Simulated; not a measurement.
# Charge state +3 of Si_i (4-fold void) in Si3N4 (P6_3/m), part 2 of 2

How does the lattice of Si3N4 (P6_3/m) respond to Si_i (4-fold void) at charge +3, and which states lie at the filling edge? The model is a cell of 126 host atoms with 1 Si put in.

Plane-wave PAW DFT, PBEsol; relaxation and single points of a defect supercell at fixed charge in a uniform background.

So far: Starting point; Geometry, PBEsol.

### 2. Geometry, PBEsol (continued)

Level of this step: plane-wave PAW DFT, PBEsol; relaxation of all atoms of a defect supercell at fixed charge in a uniform background; PAW set soft_1.

Relaxation path:

| step | energy less that of the first step (eV) | largest force component (eV/Å) |
| --- | --- | --- |
| 1 | 0.0000 | 6.1304 |
| 2 | -4.7036 | 3.0992 |
| 3 | -6.9585 | 0.4179 |
| 4 | -7.0274 | 0.4940 |
| 5 | -6.8029 | 1.4500 |
| 6 | -7.1473 | 0.2285 |
| 7 | -7.1512 | 0.2461 |
| 8 | -7.1732 | 0.1413 |
| 9 | -7.1820 | 0.0605 |
| 10 | -7.1839 | 0.0311 |
| 11 | -7.1842 | 0.0190 |

Relaxation step 5 was tried and not accepted.

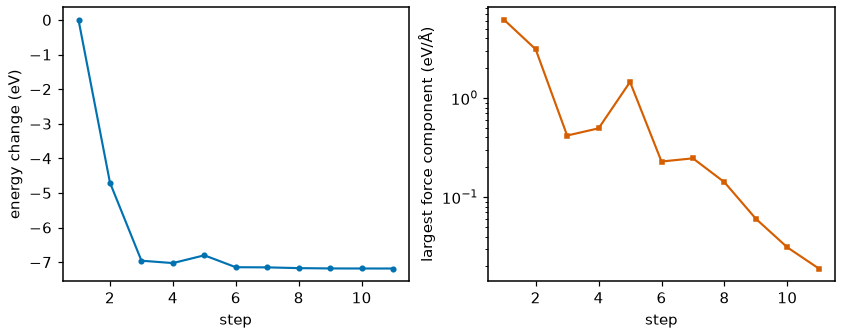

Energy and largest force along the relaxation.

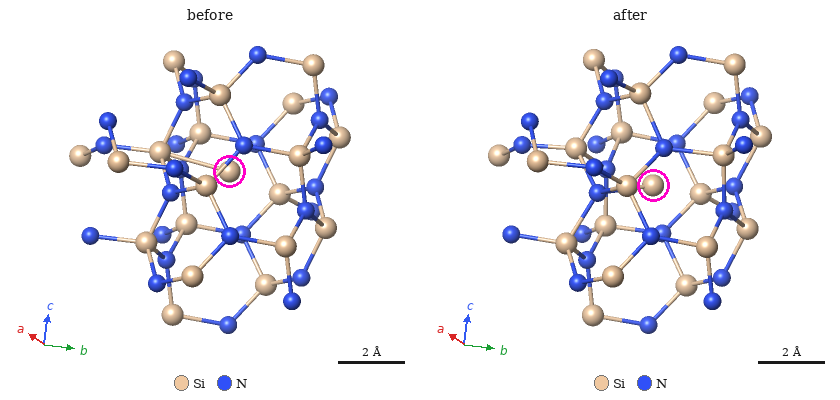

Before and after: the atoms that start within 5 Å of the centre. Si127, which moves most, is ringed if it is among them.

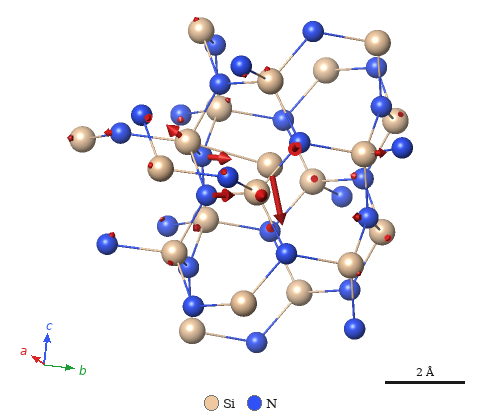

Displacements in the relaxation from the typed sites near the centre, exaggerated, the mean shift taken out; the longest in the cell stands for 0.44 Å.

The atoms that moved most (Å, from the sites as typed, ahead of the random displacement, the mean shift of all atoms taken out):

| atom | dx | dy | dz | length |
| --- | --- | --- | --- | --- |
| Si127 | -0.179 | 0.007 | -0.406 | 0.444 |
| N35 | -0.129 | -0.214 | -0.023 | 0.251 |
| N25 | -0.068 | 0.231 | -0.021 | 0.242 |
| N29 | -0.212 | 0.029 | 0.044 | 0.219 |
| Si2 | 0.163 | -0.016 | 0.066 | 0.176 |
| Si5 | 0.058 | 0.130 | -0.049 | 0.150 |
| Si11 | -0.085 | 0.059 | 0.022 | 0.106 |
| N38 | 0.028 | -0.077 | 0.002 | 0.082 |

The largest force component ends at 0.0190 eV/Å, within the tolerance of 0.02 eV/Å. The energy fell by 7.18 eV, counted from the randomly displaced start.

Neighbours of Si127 at the end:

| atom | distance (Å) |
| --- | --- |
| N29 | 1.969 |
| N25 | 2.107 |
| N35 | 2.115 |
| Si2 | 2.609 |
| N31 | 2.641 |
| N38 | 2.656 |
| Si5 | 2.684 |
| N40 | 2.808 |
| Si7 | 2.830 |

### 3. Levels and charges at this geometry

Defect states can disperse in a cell of this size, so the energy is taken again at a 2×2×2 shifted mesh, on the relaxed structure. This run also reports how far each state near the gap is spread, and the spin density at the nuclei.

The sampling is now a 2×2×2 shifted mesh.

Contents of qp3_M1.point/input.yaml:

```yaml
crystal:
  checkpoint: "../qp3_M1.relax.run"
  host: checkpoint
total_charge: 3
basis:
  ecutwfc: 420
  xc_grid: 2
hamiltonian:
  xc: pbesol
  pseudopotentials: { kind: paw, paw: { folder: soft_1 }, xc_functional: pbe }
kpoints:
  mp_grid: { grid: [2, 2, 2], shift: [0.5, 0.5, 0.5] }
magnetization:
  spin_polarized: true
  initial_magnetization: 1
  spin_locking: { lock_magnetization: hard }
scf:
  occupations: { method: fermi_dirac, width: 0.01 }
  max_iter: 80
output:
  forces: true
  eigenvalues: true
  charged_corrections:
    epsilon: [4.29, 4.29, 4.37]
    static_epsilon: [8.29, 8.29, 8.25]
    defect_position: [0.353657, 0.639349, 0.218405]
  eigenstates: { localisation: true }
  populations: true
  efg: {}
checkpoint:
  read: "../qp3_M1.relax.run"
  write: "../qp3_M1.point.run"
  compress: false
  write_wavefunctions: false
  write_every: 100000
```

Command:

```
$ dft run input.yaml --threads 8 --pin off --max-ram 15073MiB --backend cpu --events-out ev --progress --plain --runs-dir out
```

Numbers of over 12 decimals in the logs are rounded to 6 here.

Log:

```text
[...]
crystal.checkpoint: the structure is that of <dir>, a `relax` run, at its step 11: its result, under pbesol at a charge of 3 e; 127 atoms read, 0 with a starting moment; crystal.structure_sha256 for this input is
[...]
Crystal: 127 atoms, lattice volume = 1318.628 Å³
Basis set: ecut = 420 eV, 25805 PW (Γ), exchange–correlation on 180×180×120 points (8 copies of the dense FFT grid, shifted against one another)
Bands: 416, of which v1, the nominal top of the filled ones, is band 289 counted from 1 (288 counted from 0)
Symmetry: 1 space group operations
[...]
k-points: 4 of 8 (time reversal used)
[...]
Stability of the state it starts from, as read at its close in the collinear treatment: not read negative (Ritz values of 1 − χ₀K, real part plus size of imaginary part, from 1.1 to 1.4, by its mixing steps under no symmetry); [...]
Starting moments: Σ|m| = 1 μB on 127 of 127 sites; this step starts from the density that it was given
[...]
iter 1 solved again at ethr=8.51e-8 eV; its pass at ethr=3.10e-3 eV (dr2=4.91e-4 eV) is discarded
[...]
SCF iter   7: F=-61609.664983 eV  HF=-61609.664983 eV  |F-HF|=4.80e-10  |Δ(HF+E_count)|=   7.15e-9  Δρ=2.27e-7 (↑2.04e-7 ↓2.27e-7)  dr2=2.77e-9  dr2_m=3.82e-11  M=1.000 μB ∫|m|=1.078 μB  ethr=1.37e-12  ⟨swp⟩=3.0  Hψ=6628  notcnv=0
SCF 1 converged in 7 iterations: F = -61609.664983 eV  dr2 = 2.77e-9
[...]
SCF converged after 7 iterations
[...]
Magnetization: 1.0000 μB (289.0000 up, 288.0000 down)
Absolute magnetization: 1.0788 μB (∫|ρ↑−ρ↓|, with the PAW one-centre terms)
[...]
Per-site moments (μB) at R_I (Å): [(-7.629847782454457e-5, 0.715042), (0.000116231, 0.688049), (1.8760873839995233e-5, 0.714847), [... 124 left out ...]
Free energy (F): -61609.664983 eV
[...]
Internal energy: -61609.664982 eV  (E = F + TS)
E sigma→0 (E₀):  -61609.664982 eV
Entropy (-TS):   -0.000001 eV (-0.000 meV/atom)
Fermi energy:    8.313647 (↑ 9.205665, ↓ 8.310535) eV
[...]
--- Forces (eV/Å), atoms counted from 1 ---
  atom   1  Si     0.00267586     0.00275720     0.00095556
  atom   2  Si    -0.02156662     0.00156120    -0.00562145
  [... 2 atoms left out ...]
  atom   5  Si    -0.01553782    -0.00922789     0.00604116
  [... 19 atoms left out ...]
  atom  25  N      0.00257938    -0.00959853     0.00326407
  [... 3 atoms left out ...]
  atom  29  N      0.00985857    -0.00058276     0.00067520
  [... 1 atom left out ...]
  atom  31  N     -0.00645527    -0.00514078     0.00063250
  [... 3 atoms left out ...]
  atom  35  N      0.00607858     0.00580731     0.00280027
  [... 2 atoms left out ...]
  atom  38  N     -0.00001100     0.01024052     0.00027995
  [... 8 atoms left out ...]
  atom  47  Si    -0.01116307    -0.00675596    -0.00880990
  [... 23 atoms left out ...]
  atom  71  N      0.00443888     0.00409015     0.00366185
  [... 55 atoms left out ...]
  atom 127  Si    -0.01712683    -0.00018468    -0.00105775
  max |Σ_I F_I| component: 1.34e-5 eV/Å
--- PAW observables at the nuclei: V_zz in 10²¹ V/m², potentials from the cell's mean, atoms counted from 1 ---
  [... 2 lines on atoms farther from the defect left out ...]
  atom   2  Si V_zz =    -5.475360   η = 0.8759   by run symmetry: allowed
            electrostatic potential = -1359.028726 V   contact ρ = 12821.247734 e/Å³   contact ρ_s (e/Å³): all electrons -0.028617, valence -0.027596
  [... 4 lines on atoms farther from the defect left out ...]
  atom   5  Si V_zz =    +5.526518   η = 0.8641   by run symmetry: allowed
[...]
atom  25  N  V_zz =    +1.406654   η = 0.8792   by run symmetry: allowed
[...]
atom  29  N  V_zz =    -1.372067   η = 0.6055   by run symmetry: allowed
[...]
atom  31  N  V_zz =    -2.111233   η = 0.1016   by run symmetry: allowed
[...]
atom  35  N  V_zz =    +1.121094   η = 0.9379   by run symmetry: allowed
[...]
atom  38  N  V_zz =    -2.105195   η = 0.2851   by run symmetry: allowed
[...]
atom  47  Si V_zz =    +3.347993   η = 0.7133   by run symmetry: allowed
[...]
atom  71  N  V_zz =    -4.362464   η = 0.1368   by run symmetry: allowed
[...]
atom 127  Si V_zz =    -3.914261   η = 0.9885   by run symmetry: allowed
[...]
F Makov-Payne    = n/a  (the rows are of the electrons' constant alone; dft place-levels tells what screens the charge)
[...]
--- Band table (eV; the first three rows and the last of 8) ---
[...]
[... further k-points left out ...]
--- Löwdin populations: 127 sites ---
  site symbol       q [e]    m [muB]
     0     Si      2.6284    -0.0004
     1     Si      2.6673    -0.0009
  [... 2 atoms left out ...]
     4     Si      2.6632    -0.0011
  [... 19 atoms left out ...]
    24      N      5.7797     0.0811
  [... 3 atoms left out ...]
    28      N      5.7860     0.0456
  [... 1 atom left out ...]
    30      N      5.8315     0.0999
  [... 3 atoms left out ...]
    34      N      5.7834     0.0801
  [... 2 atoms left out ...]
    37      N      5.8369     0.0957
  [... 8 atoms left out ...]
    46     Si      2.6454    -0.0001
  [... 23 atoms left out ...]
    70      N      5.8833    -0.0014
  [... 55 atoms left out ...]
   126     Si      3.0917     0.4259
  spilling = 0.013914 (of n_electrons = 577.000000)
```

The job ended after 4.2 min (8 threads of Arm Neoverse V2, shared host; peak memory 10 GiB; 33 min of CPU time).

Under PBEsol at a 2×2×2 shifted mesh the largest force component on this structure is 0.03 eV/Å.

From eigenstates.tsv, first k-point; energies on the run's zero. The participation number counts the atoms that a state is spread over, of 127; bands count from 0.

| spin | band | energy (eV) | occupation | participation | largest share on | share |
| --- | --- | --- | --- | --- | --- | --- |
| down | 282 | 7.782 | 1.00 | 25.1 | N61 | 0.08 |
| down | 283 | 7.840 | 1.00 | 53.8 | N61 | 0.04 |
| down | 284 | 7.886 | 1.00 | 35.1 | N105 | 0.07 |
| down | 285 | 7.982 | 1.00 | 36.9 | N63 | 0.08 |
| down | 286 | 8.004 | 1.00 | 37.4 | N107 | 0.10 |
| down | 287 | 8.094 | 1.00 | 36.2 | N23 | 0.07 |
| down | 288 | 8.442 | 0.00 | 6.7 | Si127 | 0.33 |
| down | 289 | 10.648 | 0.00 | 4.0 | Si127 | 0.48 |
| down | 290 | 12.308 | 0.00 | 16.8 | Si127 | 0.20 |
| down | 291 | 12.354 | 0.00 | 18.0 | Si127 | 0.17 |
| down | 292 | 12.721 | 0.00 | 46.3 | Si5 | 0.06 |
| up | 283 | 7.830 | 1.00 | 53.3 | N112 | 0.04 |
| up | 284 | 7.880 | 1.00 | 37.2 | N105 | 0.07 |
| up | 285 | 7.938 | 1.00 | 22.4 | Si127 | 0.16 |
| up | 286 | 7.979 | 1.00 | 34.9 | N103 | 0.07 |
| up | 287 | 8.031 | 1.00 | 37.0 | Si127 | 0.09 |
| up | 288 | 8.089 | 1.00 | 35.8 | N65 | 0.07 |
| up | 289 | 10.227 | 0.00 | 3.7 | Si127 | 0.51 |
| up | 290 | 12.171 | 0.00 | 12.1 | Si127 | 0.25 |
| up | 291 | 12.253 | 0.00 | 14.4 | Si127 | 0.20 |
| up | 292 | 12.701 | 0.00 | 43.8 | Si5 | 0.06 |
| up | 293 | 12.773 | 0.00 | 66.0 | Si7 | 0.04 |

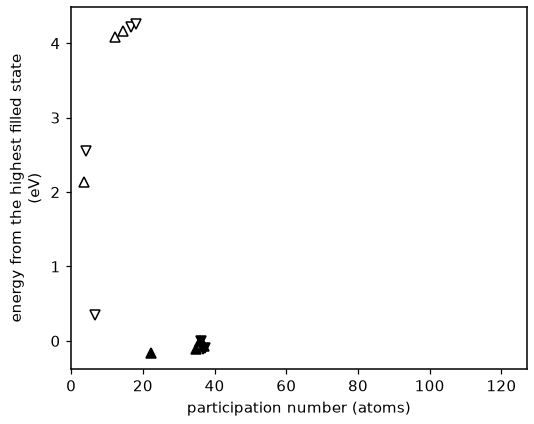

States next to the filling edge at the first k-point: energy against spread. Filled marks are occupied, open marks empty; triangles up and down are the spins.

Under PBEsol at the first k-point of a 2×2×2 shifted mesh, the highest filled state is spin down, spread over 36 of 127 atoms, and the lowest empty one, 0.35 eV above it, is spin down, spread over 7 of 127 atoms.

Löwdin populations of the atoms near the centre, and their excess over far atoms of the same element, which can also hold differences between inequivalent host sites (the log counts sites from 0):

| atom | distance from the centre (Å) | electrons | excess |
| --- | --- | --- | --- |
| Si127 | 0.44 | 3.092 | 0.463 |
| N25 | 1.96 | 5.780 | -0.112 |
| N35 | 1.96 | 5.783 | -0.108 |
| N29 | 2.00 | 5.786 | -0.105 |
| Si2 | 2.36 | 2.667 | 0.039 |
| N71 | 2.57 | 5.883 | -0.008 |
| Si5 | 2.72 | 2.663 | 0.035 |
| N31 | 2.89 | 5.831 | -0.060 |

The largest moments in the atoms' spheres: Si127 0.16, N31 0.07, N38 0.07, N40 0.06, N25 0.06, N35 0.06 μB.

Contact couplings A = (2/3) μ0 ge μB gN μN ρs / (2S h), for each element's most abundant magnetic isotope:

| atom | isotope | distance from the centre (Å) | contact spin density (e/Å³) | A (MHz) |
| --- | --- | --- | --- | --- |
| Si127 | 29Si | 0.44 | 13.2 | -1734.4 |
| N35 | 14N | 1.96 | 0.210 | 10.0 |
| N25 | 14N | 1.96 | 0.192 | 9.2 |
| N31 | 14N | 2.89 | 0.112 | 5.4 |
| N38 | 14N | 2.90 | 0.106 | 5.1 |
| Si11 | 29Si | 2.93 | -0.0376 | 4.9 |
| N29 | 14N | 2.00 | 0.0982 | 4.7 |
| Si7 | 29Si | 2.97 | -0.0319 | 4.2 |
| Si5 | 29Si | 2.72 | -0.0305 | 4.0 |
| Si2 | 29Si | 2.36 | -0.0286 | 3.8 |

### 4. What came out

- charge: +3
- total moment: 1.00 μB, locked in the input
- energy gained in the first finished relaxation of this state as set up: 7.18 eV, from the start as set up
- largest displacement from the places given at the start: 0.44 Å
- neighbours of Si127: N 1.97, N 2.11, N 2.11, Si 2.61, N 2.64, N 2.66, Si 2.68 Å
- highest filled state at the first k-point: spin down, spread over 36 of 127 atoms
- lowest empty state at the first k-point: 0.35 eV above it, spin down, spread over 7 of 127 atoms
- largest contact hyperfine coupling: -1734 MHz (29Si, Si127)

At charge +3 the cell relaxes by 7.18 eV from its start (a figure that depends in part on that start) in its first finished relaxation; after the last one (PBEsol) atoms stand up to 0.44 Å from the places given at the start; at the first k-point the highest filled state is spread over 36 of 127 atoms and the lowest empty one lies 0.35 eV above it. The energy fell by 7.184 eV from the randomly displaced start; against the sites as typed, Si127 ends farthest off, by 0.44 Å, once the mean shift is taken out. Keep in mind: the images are only 8.7 Å apart; PBEsol makes the gap too small and tends to spread out bound carriers.

[Logs are printed without paths, hosts, clocks, repeated set-up lines and the standing remarks that a program may print on its own settings, such as how far it seeks lower states.]

[Hosts, paths, dates, database ids (printed as entryN), source tags and the programs' standing remarks are cut or masked in the printed files.]

[A defect's name tells the site on which it was built; relaxed atoms can leave that site.]

[For some hosts the program warned that the k-mesh of the response run may be too coarse for force constants and the static dielectric constant; such warnings are not shown here.]
